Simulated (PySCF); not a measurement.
# B2PLYP/aug-cc-pVTZ run of Li2 (lithium dimer)

What is the vertical ionisation energy of Li2 (lithium dimer) at B2PLYP/aug-cc-pVTZ? Input form: a Python script.

The calculation is run with PySCF 2.14.0.

3 further runs of the same task are left out: 3 set aside as unsound or not needed.

### 1 The system as given

Li2 has 2 atoms, charge 0, and is taken as a singlet. As SMILES, `[Li][Li]`. The bond length is the measured one.

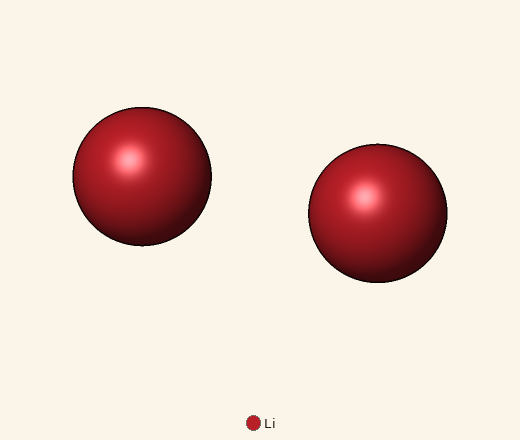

Viewed from a chosen angle; lithium red.

### 2 A single-point energy at B2PLYP/aug-cc-pVTZ

File run.py:

```python
from pyscf import gto, dft, mp

mol = gto.M(
    atom='''
Li     0.000000     0.000000     0.000000
Li     0.000000     0.000000     5.051049
''',
    unit='bohr',
    max_memory=1860,
    basis='aug-cc-pvtz',
    verbose=4,
    charge=0,
)

ks = dft.RKS(mol)
ks.xc = '0.53*HF + 0.47*B88, 0.73*LYP'
ks.conv_tol = 1e-10
ks.grids.level = 5
ks.kernel()
if not ks.converged:
    ks = ks.newton().run(ks.mo_coeff, ks.mo_occ)

pt = mp.MP2(ks).run()
e_tot = ks.e_tot + 0.27 * pt.e_corr
print('PT2 part  %.8f' % (0.27 * pt.e_corr))
print('E = %.10f Eh' % e_tot)
```

Started as:

```
OMP_NUM_THREADS=1 python run.py
```

Standard output:

```text
PySCF version 2.14.0

[INPUT] num. atoms = 2
[INPUT] num. electrons = 6
[INPUT] charge = 0
[INPUT] spin (= nelec alpha-beta = 2S) = 0
[INPUT] symmetry False subgroup None
[INPUT] Mole.unit = bohr
[INPUT] Symbol           X                Y                Z      unit          X                Y                Z       unit  Magmom
[INPUT]  1 Li     0.000000000000   0.000000000000   0.000000000000 AA    0.000000000000   0.000000000000   0.000000000000 Bohr   0.0
[INPUT]  2 Li     0.000000000000   0.000000000000   2.672900022040 AA    0.000000000000   0.000000000000   5.051049000000 Bohr   0.0

nuclear repulsion = 1.78180809570448
number of shells = 26
number of NR pGTOs = 118
number of NR cGTOs = 92
basis = aug-cc-pvtz
ecp = {}

******** <class 'pyscf.dft.rks.RKS'> ********
method = RKS
initial guess = minao
damping factor = 0
level_shift factor = 0
DIIS = <class 'pyscf.scf.diis.CDIIS'>
diis_start_cycle = 1
diis_space = 8
diis_damp = 0
SCF conv_tol = 1e-10
SCF conv_tol_grad = None
SCF max_cycles = 50
direct_scf = True
direct_scf_tol = 1e-13
XC library pyscf.dft.libxc version 7.0.0
    S. Lehtola, C. Steigemann, M. J.T. Oliveira, and M. A.L. Marques.,  SoftwareX 7, 1–5 (2018)
XC functionals = 0.53*HF + 0.47*B88, 0.73*LYP
    A. D. Becke.,  Phys. Rev. A 38, 3098 (1988)
    C. Lee, W. Yang, and R. G. Parr.,  Phys. Rev. B 37, 785 (1988)
    B. Miehlich, A. Savin, H. Stoll, and H. Preuss.,  Chem. Phys. Lett. 157, 200 (1989)
radial grids:
    Treutler-Ahlrichs [JCP 102, 346 (1995); DOI:10.1063/1.469408] (M4) radial grids

becke partition: Becke, JCP 88, 2547 (1988); DOI:10.1063/1.454033
pruning grids: <function nwchem_prune>
grids dens level: 5
symmetrized grids: False
atomic radii adjust function: <function treutler_atomic_radii_adjust>
small_rho_cutoff = 0
Set gradient conv threshold to 1e-05
Initial guess from minao.
tot grids = 83152
init E= -14.9198580636456
  HOMO = -0.159417020039668  LUMO = -0.0494202536268906  gap/eV = 2.99316
cycle= 1 E= -14.9630753009146  delta_E= -0.0432  |g|= 0.0379  |ddm|= 1.02
  HOMO = -0.151470249992718  LUMO = -0.0249271588241786  gap/eV = 3.44341
cycle= 2 E= -14.9635366948197  delta_E= -0.000461  |g|= 0.00342  |ddm|= 0.142
  HOMO = -0.154120910241067  LUMO = -0.0258944021471179  gap/eV = 3.48922
cycle= 3 E= -14.9635619409842  delta_E= -2.52e-05  |g|= 0.00124  |ddm|= 0.0128
  HOMO = -0.153496581387986  LUMO = -0.0255537669214205  gap/eV = 3.48150
cycle= 4 E= -14.9635648490913  delta_E= -2.91e-06  |g|= 0.00016  |ddm|= 0.00567
  HOMO = -0.153496813911164  LUMO = -0.0255445493932598  gap/eV = 3.48176
cycle= 5 E= -14.9635649371929  delta_E= -8.81e-08  |g|= 1.84e-05  |ddm|= 0.000895
  HOMO = -0.153507847800859  LUMO = -0.025547759034886  gap/eV = 3.48197
cycle= 6 E= -14.9635649377752  delta_E= -5.82e-10  |g|= 2.12e-06  |ddm|= 0.000105
  HOMO = -0.153507085757924  LUMO = -0.025546862130545  gap/eV = 3.48198
cycle= 7 E= -14.9635649377866  delta_E= -1.13e-11  |g|= 1.07e-07  |ddm|= 1.99e-05
  HOMO = -0.153507011146193  LUMO = -0.0255468028900765  gap/eV = 3.48197
Extra cycle  E= -14.9635649377866  delta_E= -7.82e-14  |g|= 2.72e-08  |ddm|= 9.6e-07
converged SCF energy = -14.9635649377866

******** <class 'pyscf.mp.mp2.RMP2'> ********
nocc = 3, nmo = 92
E(RMP2) = -15.0210664948737  E_corr = -0.0575015570870206
E(SCS-RMP2) = -15.0321046570157  E_corr = -0.0685397192291021
E_corr(same-spin) = -0.000533249163833818
E_corr(oppo-spin) = -0.0569683079231868
PT2 part  -0.01552542
E = -14.9790903582 Eh
```

Wall time 4.5 s (1 thread of Arm Neoverse V1, shared host); peak memory 0.42 GiB.

### 3 The doublet cation, same level

File calc.py:

```python
from pyscf import gto, dft, mp

mol = gto.M(
    atom='''
Li     0.000000     0.000000     0.000000
Li     0.000000     0.000000     5.051049
''',
    basis='aug-cc-pvtz',
    charge=1,
    unit='bohr',
    spin=1,
    max_memory=1860,
    verbose=3,
)

ks = dft.UKS(mol)
ks.xc = '0.53*HF + 0.47*B88, 0.73*LYP'
ks.grids.level = 5
ks.conv_tol = 1e-10
ks.kernel()
if not ks.converged:
    ks = ks.newton().run(ks.mo_coeff, ks.mo_occ)

pt = mp.MP2(ks).run()
e_final = ks.e_tot + 0.27 * pt.e_corr
print('PT2 part  %.8f' % (0.27 * pt.e_corr))
print(f'total energy: {e_final:.8f} hartree')
```

Started as:

```
OMP_NUM_THREADS=1 python calc.py
```

Standard output:

```text
WARN: HOMO -0.15941702003967 >= LUMO -0.159417020039668

converged SCF energy = -14.7813632863073  <S^2> = 0.75001737  2S+1 = 2.0000174
E(UMP2) = -14.8083072143663  E_corr = -0.0269439280590104
E(SCS-UMP2) = -14.8134120194232  E_corr = -0.0320487331158673
PT2 part  -0.00727486
total energy: -14.78863815 hartree
```

Run time: 8.7 s. Hardware: 1 thread of Arm Neoverse V1, shared host; peak memory 0.43 GiB.

### 4 Outcome

At B2PLYP/aug-cc-pVTZ:

| quantity | value |
| --- | --- |
| singlet Li2: total energy | -14.97909 Eh |
| singlet Li2: dipole moment (SCF part) | 0.00 D |
| singlet Li2: HOMO energy (SCF part's orbitals) | -4.18 eV |
| singlet Li2: LUMO energy (SCF part's orbitals) | -0.70 eV |
| singlet Li2: HOMO–LUMO gap (SCF part's orbitals) | 3.48 eV |
| doublet cation: total energy | -14.78864 Eh |
| doublet cation: HOMO energy (SCF part's orbitals) (highest over α and β) | -10.44 eV |
| doublet cation: LUMO energy (SCF part's orbitals) (lowest over α and β) | -5.64 eV |
| doublet cation: ⟨S²⟩ | 0.750 |
| vertical ionisation energy (to the doublet cation) | 5.182 eV |

In words: The vertical ionisation energy comes to 5.18 eV (120 kcal/mol). −ε(HOMO) before ionisation, 4.18 eV, is 1.01 eV below this ionisation energy.
